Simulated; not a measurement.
## Single-point calculation, with input and output: Cu$_{2}$O (charge −1)

The run: single-point calculation of Cu$_{2}$O, charge −1, multiplicity 2. Method and program: UKS wB97X/def2-TZVPD.

Some settings of this run were made unusual or wrong on purpose. The geometry comes from this level: r2SCAN-D4/def2-TZVPD.

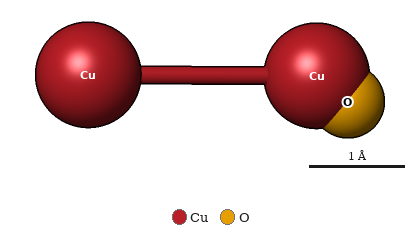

Fig. 1: The structure (ball-and-stick view, seen at a tilt). Sticks mark near contacts. Bond lengths as drawn: Cu–Cu 2.48 Å and Cu–O 0.43 Å.

Input file:
```yaml
crystal:
  periodic: [false, false, false]
  atoms:
    - {symbol: Cu, position_ang: [0.211802, 0.113390, 1.288006]}
    - {symbol: Cu, position_ang: [-0.051627, -0.889207, -0.960902]}
    - {symbol: O, position_ang: [0.511802, 0.163390, 1.588006]}
basis:
  gaussian: {orbitals: def2-TZVPD, final_grid: {core_spheres: 20, valence_spheres: 16, degree: 47}}
total_charge: -1
magnetization: {spin_polarized: true, initial_magnetization: 1}
hamiltonian: {xc: {name: wB97X}}
scf: {omitted_lower_state_checks: [starts]}
output: {forces: true}
```

Hardware: 4 threads of Arm Neoverse V2, 23 GiB of memory available, shared host.

Command:
```bash
dft run in.yaml --threads 4 --pin off --events-out ev --progress --plain --max-ram 3916MiB
```

Output:
```
Functional definition: wB97X
  name "wB97X"
  cite "Chai & Head-Gordon, J. Chem. Phys. 128, 084106 (2008) doi:10.1063/1.2834918"
  cite "Becke, J. Chem. Phys. 107, 8554 (1997) doi:10.1063/1.475007"
  parameter omega = 0.3/bohr
  parameter cx = 0.157706
  parameter cx1 = 0.726479
  parameter cx2 = 1.04760
  parameter cx3 = -5.70635
  parameter cx4 = 13.2794
  parameter css1 = -4.33879
  parameter css2 = 18.2308
  parameter css3 = -31.7430
  parameter css4 = 17.2901
  parameter cos1 = 2.37031
  parameter cos2 = -11.3995
  parameter cos3 = 6.58405
  parameter cos4 = -3.78132
  # The coefficients of nought are those of the uniform gas.
  exchange = spin_sum(e_x_unif_sr(omega)*poly(b97_u_x, 1 - cx, cx1, cx2, cx3, cx4)) + cx*exact_x_sr(omega)
      + exact_x_lr(omega)
  correlation = spin_sum(e_c_pw_same_spin*poly(b97_u_same, 1, css1, css2, css3, css4))
      + integral(e_c_pw_opposite_spin*poly(b97_u_opposite, 1, cos1, cos2, cos3, cos4))
these checks for a lower state are left out or cut short: starts
1208 factors; integrals over basis functions are off by at most 4.1e-4 eV
205 factors; integrals over basis functions are off by at most 8.4e-5 eV
mean field evaluation 1: about -90548.0468 eV, gradient 6.2e1 eV
mean field evaluation 2: about -90555.9405 eV, gradient 3.2e1 eV
mean field evaluation 4: about -90559.9723 eV, gradient 2.7e0 eV
mean field evaluation 8: about -90560.1693 eV, gradient 3.9e-1 eV
mean field evaluation 16: about -90560.7461 eV, gradient 7.2e-3 eV
mean field -90560.74608048 eV, -3328.0460341791 hartree, gradient 4.2e-5 eV, S^2 0.754411; 0 other end points of the search recorded, 0 dependent functions left out
the calculation of the forces begins
reference -90560.74607103 eV, -3328.0460338321 hartree; 34, 33 occupied and 102, 103 virtual orbitals, 1208 factors
Total energy: -90560.74607103 eV, -3328.0460338321 hartree
Atom 0 at     0.211802     0.113390     1.288006 Å, force -3964.521550  -659.870095 -3962.691803 eV/Å
Atom 1 at    -0.051627    -0.889207    -0.960902 Å, force     0.207295    -0.083162    -0.036488 eV/Å
Atom 2 at     0.511802     0.163390     1.588006 Å, force  3964.314256   659.953257  3962.728291 eV/Å
Dipole moment:     0.296502     0.036013     0.268742 e Å
Checks for a lower state left out: starts
```

What the run reported:

| quantity | value |
| --- | --- |
| outcome | converged |
| total energy | −90560.7461 eV |
| ⟨S²⟩ | 0.754 |
| SCF solution under orbital rotations | stable |
| largest force (length of the vector) | 5644.093 eV/Å |
| wall time | 7 s (CPU time 25 s) |
| peak memory | 0.61 GiB |

A setting was made wrong on purpose: two atoms are placed far too close. The run converged all the same; its numbers are those of the faulty input and shouldn't be used.
